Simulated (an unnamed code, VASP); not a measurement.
**Cross-check of CsAu between VASP and the unnamed code**

One calculation is typed for both programs; each brings its own data sets and cutoff. How far apart do they land? The cell comes out of the VASP series on this material, whose earlier steps may have relaxed, scaled or displaced it; both programs get it as it stands.

Main program and level: unnamed code; plane waves, with VASP 6.6.1 beside it; relaxation of cell and atoms at LDA.

### 1. Set-up

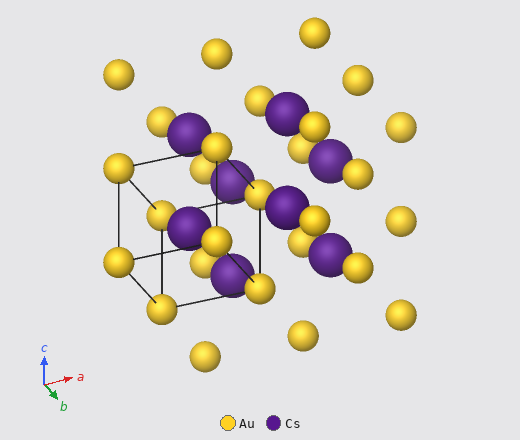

Start, viewed from a free direction; gold yellow, caesium purple. 2×2×2 cells are drawn. Some periodic images of atoms are drawn too.

Structure file:

```cif
data_structure
_symmetry_space_group_name_H-M 'Pm-3m'
_symmetry_Int_Tables_number 221
_cell_length_a 4.0583
_cell_length_b 4.0583
_cell_length_c 4.0583
_cell_angle_alpha 90.000
_cell_angle_beta 90.000
_cell_angle_gamma 90.000
_cell_volume 66.84
loop_
_atom_site_label
_atom_site_type_symbol
_atom_site_symmetry_multiplicity
_atom_site_Wyckoff_symbol
_atom_site_fract_x
_atom_site_fract_y
_atom_site_fract_z
_atom_site_occupancy
Au1 Au 1 a 0.00000 0.00000 0.00000 1
Cs1 Cs 1 b 0.50000 0.50000 0.50000 1
```

### 2. VASP: relaxation of cell and atoms, LDA

The relaxed volume is the usual yardstick between codes: its relative difference is about their pressure difference at one cell divided by the bulk modulus.

Lines of VASP's logs that name or quote its potential files are left out.

INCAR reads:

```
SYSTEM = CsAu
PREC = Accurate
ENCUT = 450
EDIFF = 1E-06
NELM = 100
ISMEAR = 1
SIGMA = 0.15
LREAL = .FALSE.
ALGO = Normal
GGA = CA
NBANDS = 16
LASPH = .TRUE.
LORBIT = 11
LWAVE = .FALSE.
LCHARG = .FALSE.
KPAR = 4
IBRION = 2
NSW = 50
ISIF = 3
EDIFFG = -0.006
```

POSCAR reads:

```
CsAu
1.0
    4.0582595816      0.0000000000      0.0000000000
    0.0000000000      4.0582595816      0.0000000000
    0.0000000000      0.0000000000      4.0582595816
Au Cs
1 1
Direct
    0.0000000000      0.0000000000      0.0000000000
    0.5000000000      0.5000000000      0.5000000000
```

KPOINTS reads:

```
Automatic mesh
0
Gamma
10 10 10
0 0 0
```

PAW data sets: Au and Cs_sv (LDA family, release 64).

Command:

```console
mpirun -np 4 vasp_std
```

Numbers of over 12 decimals in the logs are rounded to 6 here.

Output:

```text
[banner, memory and clock lines left out]
running    4 mpi-ranks, on    1 nodes
 distrk:  each k-point on    1 cores,    4 groups
 distr:  one band on    1 cores,    1 groups

 POSCAR found type information on POSCAR AuCs
 POSCAR found :  2 types and       2 ions
 LDA part: xc-table for (Slater(with rela. corr.)+CA(PZ))
 , standard interpolation
 POSCAR, INCAR and KPOINTS ok, starting setup
 FFT: planning ... GRIDC
 FFT: planning ... GRID_SOFT
 FFT: planning ... GRID
 WAVECAR not read
 entering main loop
       N       E                     dE             d eps       ncg     rms          rms(c)
DAV:   1     0.102988941512E+03    0.10299E+03   -0.84132E+03  1816   0.961E+02
DAV:   2    -0.168675733257E+01   -0.10468E+03   -0.98306E+02  2320   0.199E+02
DAV:   3    -0.593109626703E+01   -0.42443E+01   -0.42372E+01  2216   0.423E+01
DAV:   4    -0.595890064296E+01   -0.27804E-01   -0.27803E-01  2112   0.369E+00
DAV:   5    -0.595914377884E+01   -0.24314E-03   -0.24314E-03  2360   0.333E-01    0.264E+00
DAV:   6    -0.582923739930E+01    0.12991E+00   -0.33213E-01  1864   0.412E+00    0.970E-01
DAV:   7    -0.580383205135E+01    0.25405E-01   -0.22694E-02  2032   0.963E-01    0.530E-01
DAV:   8    -0.579722199694E+01    0.66101E-02   -0.13485E-02  2096   0.768E-01    0.192E-01
DAV:   9    -0.579711203185E+01    0.10997E-03   -0.87099E-04  1928   0.169E-01    0.163E-02
DAV:  10    -0.579711082665E+01    0.12052E-05   -0.13477E-05  2368   0.252E-02    0.998E-03
DAV:  11    -0.579711155514E+01   -0.72849E-06   -0.26881E-06  2232   0.990E-03
   1 F= -.57971116E+01 E0= -.57971145E+01  d E =-.579711E+01
 curvature:   0.00 expect dE= 0.000E+00 dE for cont linesearch  0.000E+00
 trial: gam= 0.00000 g(F)=  0.000E+00 g(S)=  0.950E-06 ort = 0.000E+00 (trialstep = 0.100E+01)
 search vector abs. value=  0.950E-06
 reached required accuracy - stopping structural energy minimisation
```

OUTCAR, selected parts (step 2):

```text
ion  position               nearest neighbor table
   1  0.000  0.000  0.000-
   2  0.500  0.500  0.500-

  LATTYP: Found a simple cubic cell.
 ALAT       =     4.0582595816

 Subroutine GETGRP returns: Found 48 space group operations
 (whereof 48 operations were pure point group operations)

The static configuration has the point symmetry O_h .

 Found     56 irreducible k-points:

   k-points           NKPTS =     56   k-points in BZ     NKDIM =     56   number of bands    NBANDS=     16

   dimension x,y,z NGX =    28 NGY =   28 NGZ =   28
   dimension x,y,z NGXF=    56 NGYF=   56 NGZF=   56

   ENCUT  =  450.0 eV  33.07 Ry    5.75 a.u.   7.02  7.02  7.02*2*pi/ulx,y,z

   NELECT =      20.0000    total number of electrons

 k-points in reciprocal lattice and weights: Automatic mesh
   0.00000000  0.00000000  0.00000000       0.001
   0.10000000  0.00000000  0.00000000       0.006
   0.20000000  0.00000000  0.00000000       0.006
   0.30000000  0.00000000  0.00000000       0.006
   0.40000000  0.00000000  0.00000000       0.006
   0.50000000  0.00000000  0.00000000       0.003
   0.10000000  0.10000000  0.00000000       0.012
   0.20000000  0.10000000  0.00000000       0.024
   0.30000000  0.10000000  0.00000000       0.024
[...]
0.50000000  0.50000000  0.40000000       0.006
   0.50000000  0.50000000  0.50000000       0.001

 average (electrostatic) potential at core
       1 -69.2233       2 -46.9145

 E-fermi :   3.0084

 k-point     1 :       0.0000    0.0000    0.0000
  band No.  band energies     occupation
    ...
      6      -0.1953      2.00000
      7      -0.1953      2.00000
      8       0.3866      2.00000
      9       0.3866      2.00000
     10       0.3866      2.00000
     11       6.7409      0.00000
     12       6.7409      0.00000
     13       9.8675      0.00000
     14       9.8675      0.00000
     15       9.8675      0.00000
    ...

 k-point     2 :       0.1000    0.0000    0.0000
  band No.  band energies     occupation
    ...
      6      -0.1814      2.00000
      7      -0.1308      2.00000
      8       0.3913      2.00000
      9       0.3935      2.00000
     10       0.3935      2.00000
     11       6.7243      0.00000
     12       6.7566      0.00000
     13       9.3810      0.00000
     14       9.3810      0.00000
     15       9.3993      0.00000
    ...

 k-point     3 :       0.2000    0.0000    0.0000
  band No.  band energies     occupation
    ...
      6       0.0232      2.00000
      7       0.0398      2.00000
      8       0.4034      2.00000
      9       0.4131      2.00000
     10       0.4131      2.00000
     11       6.3760      0.00000
     12       6.6790      0.00000
     13       8.5665      0.00000
     14       8.5665      0.00000
     15       9.1634      0.00000
    ...

  Total        0.0036228      0.0036228      0.0036228      0.0000000      0.0000000      0.0000000
  in kB        0.0868427      0.0868427      0.0868427      0.0000000      0.0000000      0.0000000
  external PRESSURE =       0.0868427 kB  Pullay stress =       0.0000000 kB

  energy-cutoff  :      450.00
  volume of cell :       66.84
      direct lattice vectors                 reciprocal lattice vectors
     4.058259582  0.000000000  0.000000000     0.246411049  0.000000000  0.000000000
     0.000000000  4.058259582  0.000000000     0.000000000  0.246411049  0.000000000
     0.000000000  0.000000000  4.058259582     0.000000000  0.000000000  0.246411049

 POSITION                                       TOTAL-FORCE (eV/Angst)
 -----------------------------------------------------------------------------------
      0.00000      0.00000      0.00000         0.000000      0.000000      0.000000
      2.02913      2.02913      2.02913         0.000000      0.000000      0.000000
 -----------------------------------------------------------------------------------
    total drift:                                0.000000      0.000000      0.000000

  FREE ENERGIE OF THE ION-ELECTRON SYSTEM (eV)
  ---------------------------------------------------
  free  energy   TOTEN  =        -5.7971115551 eV

  energy  without entropy=       -5.7971203473  energy(sigma->0) =       -5.79711449

 reached required accuracy - stopping structural energy minimisation

 total charge
# of ion       s       p       d       tot
------------------------------------------
    1        0.841   0.030   8.795   9.667
    2        1.840   4.641   0.075   6.555
--------------------------------------------------
tot          2.681   4.671   8.870  16.222

[... 3 further parts left out ...]
```

### 3. The unnamed code: relaxation of cell and atoms, LDA

The unnamed code runs on its default PAW (the set named soft_2) files.

The same cell, functional (in two slightly different forms), mesh and smearing now go to the unnamed code, which takes its cutoff from its data sets.

input.yaml reads:

```yaml
crystal:
  lattice:
    - [4.0582595816, 0.0, 0.0]
    - [0.0, 4.0582595816, 0.0]
    - [0.0, 0.0, 4.0582595816]
  atoms:
    - { symbol: Au, position: [0.0, 0.0, 0.0] }
    - { symbol: Cs, position: [0.5, 0.5, 0.5] }
hamiltonian:
  xc: lda
  pseudopotentials: { kind: paw }
kpoints:
  mp_grid: { grid: [10, 10, 10] }
scf:
  occupations: { method: methfessel_paxton, width: 0.15 }
relax:
  f_tol: 0.01
  max_steps: 60
  cell: { stress_tol: 0.05 }
output:
  forces: true
  stress: true
```

Command:

```console
dft run input.yaml --threads 4 --pin off --max-ram 9216MiB --backend cpu --events-out ev --progress --plain --runs-dir out
```

Output:

```text
Engine: dft, aarch64-unknown-linux-gnu
Pseudopotentials: kind: paw
Pseudopotential: Au, paw, valence charge 19, recommended cutoff 420 eV (normal), Au.paw
Pseudopotential: Cs, paw, valence charge 9, recommended cutoff 420 eV (normal), Cs.paw
Functional definition: SPW92
  exchange = slater_x
  correlation = pw_c
Crystal: 2 atoms, lattice volume = 66.837 Å³
Basis set: ecut = 420 eV, 1309 PW (Γ)
Bands: 18, of which v1, the nominal top of the filled ones, is band 14 counted from 1 (13 counted from 0)
Symmetry: 48 space group operations
Space group: Pm-3m (ITA 221), of the structure as read, at distance tolerance 4.1e-5 Å
k-points: 56 of 1000
Non-local potential: Au, projectors of the file, l = 0: 3, l = 1: 2, l = 2: 2, l = 3: 1
Non-local potential: Cs, projectors of the file, l = 0: 3, l = 1: 2, l = 2: 2, l = 3: 2
PAW form: soft (Blöchl's): semilocal exchange-correlation on the pseudo side does not see the compensation charge
PAW frozen core: Au, regenerated for the run's functional, and the local potential with it (the file was generated under x = pbe(κ = 0.804, μ = 0.219515), c = pbe(β = 0.066725))
PAW frozen core: Cs, regenerated for the run's functional, and the local potential with it (the file was generated under x = pbe(κ = 0.804, μ = 0.219515), c = pbe(β = 0.066725))
PAW one-centre angular grid: Au, 590 points (default); XC on 64 Gauss nodes
PAW one-centre angular grid: Cs, 194 points (default); XC on 64 Gauss nodes
Initial density: superposition of atomic densities (neutral atoms: chi_scale 0, normalization atom), corrected by the library's trained network
Initial wavefunctions: pseudopotential atomic-orbital guess
Functional: x = slater, c = lda
SCF iter   1: F=—  HF=-18370.198360 eV  |F-HF|=—  |Δ(HF+E_count)|=         —  Δρ=3.99e-3  dr2=8.05e-3  ethr=1.77e-3  ⟨swp⟩=5.4  Hψ=4962  notcnv=0
preconditioner: auto → Resta (q_TF=auto, 2.360 Å⁻¹)  ε∞=6.3  [insulator: Δε(μ)=0.681 eV  Ē_g=8.395 eV  σ=0.150 eV  W_gap=1.01  n_scr=18 (ndim 8)  ℏωp=19.3 eV  f_vac=0.000  D(μ)=-0.00/eV (n_scr^D=0)  ε∞_Penn≈6.3]
SCF iter   2: F=—  HF=-18370.196728 eV  |F-HF|=—  |Δ(HF+E_count)|=   1.63e-3  S|Δr|=    0.00e0  Δρ=2.06e-3  dr2=1.70e-3  ethr=2.88e-5  ⟨swp⟩=2.5  Hψ=1865  notcnv=0
SCF iter   3: F=—  HF=-18370.196241 eV  |F-HF|=—  |Δ(HF+E_count)|=   4.88e-4  S|Δr|=    0.00e0  Δρ=4.37e-4  dr2=1.40e-4  ethr=6.07e-6  ⟨swp⟩=1.8  Hψ=1642  notcnv=0
SCF iter   4: F=—  HF=-18370.196212 eV  |F-HF|=—  |Δ(HF+E_count)|=   2.84e-5  S|Δr|=    0.00e0  Δρ=1.06e-4  dr2=9.57e-6  ethr=5.00e-7  ⟨swp⟩=2.6  Hψ=1593  notcnv=0
SCF iter   5: F=—  HF=-18370.196210 eV  |F-HF|=—  |Δ(HF+E_count)|=   2.49e-6  S|Δr|=    0.00e0  Δρ=2.98e-5  dr2=6.28e-7  ethr=3.42e-8  ⟨swp⟩=2.0  Hψ=1525  notcnv=0
SCF iter   6: F=-18370.196210 eV  HF=-18370.196210 eV  |F-HF|=2.33e-8  |Δ(HF+E_count)|=   6.89e-8  S|Δr|=    0.00e0  Δρ=6.47e-6  dr2=3.86e-8  ethr=3.57e-10  ⟨swp⟩=4.9  Hψ=3542  notcnv=0
SCF 1 converged in 6 iterations: F = -18370.196210 eV  dr2 = 3.86e-8
  greatest PAW one-centre occupation: 1.002 electrons in one spin orbital (limit 2), on the Au atom at site 0 (counted from 0), in its partial waves of l = 0
relax step   1: F+E_penalty+E_count = -18370.19620976 eV  Δ(F+E_penalty+E_count) = +0.000e0 eV  max|allowed force component| = 2.892e-30 eV/Å  Δτ_max = 0.0000 Å  P = -0.206 GPa  Ω = 66.837 Å³  (6 SCF iters, dr2 threshold 1.00e-7 eV, accepted)
[...]
relax step   2: F+E_penalty+E_count = -18370.19655765 eV  Δ(F+E_penalty+E_count) = -3.479e-4 eV  max|allowed force component| = 3.533e-31 eV/Å  Δτ_max = 0.0000 Å  P = -0.101 GPa  Ω = 66.492 Å³  energy of the carried Pulay correction = +1.634e-5 eV  (5 SCF iters, dr2 threshold 1.06e-7 eV, accepted)
[...]
relax step   3: F+E_penalty+E_count = -18370.19667594 eV  Δ(F+E_penalty+E_count) = -1.183e-4 eV  max|allowed force component| = 6.574e-31 eV/Å  Δτ_max = 0.0000 Å  P = +0.002 GPa  Ω = 66.164 Å³  energy of the carried Pulay correction = +3.195e-5 eV  (5 SCF iters, dr2 threshold 2.55e-8 eV, accepted)
[...]
relax step   4: F+E_penalty+E_count = -18370.19664024 eV  Δ(F+E_penalty+E_count) = +3.570e-5 eV  max|allowed force component| = 7.889e-31 eV/Å  Δτ_max = 0.0000 Å  P = +0.002 GPa  Ω = 66.164 Å³  stress off target by 2.35e-3 GPa  SCF on the basis re-selected at this cell (its energy is not comparable with the rows above)  (6 SCF iters)
basis re-selected at this cell: Δ(F+E_penalty+E_count) = +3.570e-5 eV, ΔP = +0.001 GPa vs the last step (what re-selecting the basis moved, of the pressure what is left beyond the Pulay correction that the steps carried, after the strain that the cell walked since its last selection, with what the two solves' SCF thresholds leave and, on support functions, any second-order correction that the steps lacked; it is no m [...]
SCF converged after 6 iterations
Stability not checked: this state was not tested for a lower state beside it, because cold or Methfessel-Paxton smearing, or corrected tetrahedra, fill the levels in a way that the test cannot read (fill_not_monotonic; see scf.lower_state_search)
Free energy (F): -18370.196640 eV
Harris-Foulkes:  -18370.196640 eV  (|F-HF|=7.28e-12)
Internal energy: -18370.196648 eV  (E = F + TS)
E sigma→0 (E₀):  -18370.196642 eV
Entropy (-TS):   0.000008 eV (0.004 meV/atom)
Fermi energy:    8.987079 eV
Step filling:    the computed levels leave a gap of 0.6832 eV = 4.6 smearing widths at the electron count; against every level under it full and every level over it empty, smearing changes F+E_penalty+E_count by +6.81e-4 meV and its σ→0 estimate by -1.20e-3 meV
--- Per-component energies (eV) ---
  E_band       = -418.359560
  E_kinetic    = 752.640784
  E_local      = -3088.500226  (includes V_loc(G=0)·N_el)
  E_nonlocal   = 113.156683
  E_hartree    = 1300.065417
  E_xc         = -400.337956
  E_vxc        = -402.687741  (∫ρ·V_xc dr)
  E_paw        = -14327.376590  (= ΣΔE_a)
  E_vpaw       = -393.101382  (= ΣTr[D̂ρ^β])
  E_aug_tail   = 0.001289  (compensation charges beyond the density's cutoff)
  E_ewald      = -2720.639323
  E_core_change = 0.793274  (= ΣΔE_core)
  E_smearing   = 0.000008  (= −TS)
  E_closure    = 0.000000  (closes the sum)
  Σ components = -18370.196640   (vs F -18370.196640, Δ=0.00e0)
--- Forces (eV/Å), atoms counted from 1 ---
  atom   1  Au    -0.00000000     0.00000000    -0.00000000
  atom   2  Cs     0.00000000     0.00000000    -0.00000000
  max |Σ_I F_I| component: 1.45e-30 eV/Å
--- Stress (GPa, compression-positive) ---
        0.002345       0.000000       0.000000
       -0.000000       0.002345      -0.000000
        0.000000      -0.000000       0.002345
  P = ⅓ Tr σ = 0.0023 GPa (0.023 kbar)
--- Relaxed structure (3 steps of the walk, 3 accepted, 1 SCFs on fresh bases) ---
  F+E_penalty+E_count = -18370.19664024 eV   max|allowed force component| = 7.889e-31 eV/Å   (the final SCF, on the basis selected at the relaxed cell)
  cell:  # Å, volume = 66.1636 Å³
    - [4.044576, 0, 0]
    - [0, 4.044576, 0.0]
    - [0, 0.0, 4.044576]
  atoms:
    - { symbol: Au, position: [0, 0, 0] }
    - { symbol: Cs, position: [0.500000, 0.500000, 0.500000] }
```

Elapsed: 5.8 s, on 4 threads of Arm Neoverse N1, shared host; peak memory 0.4 GiB.

### 4. Comparison

Known differences besides the PAW data sets themselves: the two LDA forms differ slightly; both relaxations stop at a tolerance, which leaves soft axes loose, and VASP keeps its plane-wave basis; the data sets hold 28 valence electrons in the unnamed code (default PAW (the set named soft_2) files) and 20 in VASP; the cutoff is 420 eV in the unnamed code and 450 eV in VASP; the unnamed code makes its cores anew for this functional, VASP keeps those of its LDA data sets; the unnamed code adds a Pulay correction to the stress that steers its cell, VASP none. Total energies have different zeros and are not compared.

Both answers:

```
                                         quantity  unnamed  VASP  difference
                                      volume (Å³)   66.16  66.84     -1.01 %
edge a after relaxation, in the typed setting (Å)   4.045  4.058     -0.34 %
```

The walks stopped with 0.00 GPa left in the unnamed code and 0.01 GPa in VASP; each walk ends within a tolerance, so the volume difference is uncertain by about these residues over the bulk modulus, most in soft cells.

### 5. Outcome

| Quantity | Value |
| --- | --- |
| difference in volume (relaxation of cell and atoms, LDA) | -1.0 % |

What this shows: The difference in volume is -1.0 % (relaxation of cell and atoms, LDA), within the 1.2 % picked in this series as the mark of a large difference, as far as the stopping tolerances let one tell. Differences of this kind measure data sets and numerical settings, not the functional's error against experiment.

[Lines on the potential files, build, host, timing and source positions are cut from VASP's logs without a mark.]

[Logs are printed without paths, hosts, clocks, repeated set-up lines and the standing remarks that a program may print on its own settings, such as how far it seeks lower states.]

[Hosts, paths, dates, database ids (printed as entryN), source tags and the programs' standing remarks are cut or masked in the printed files.]
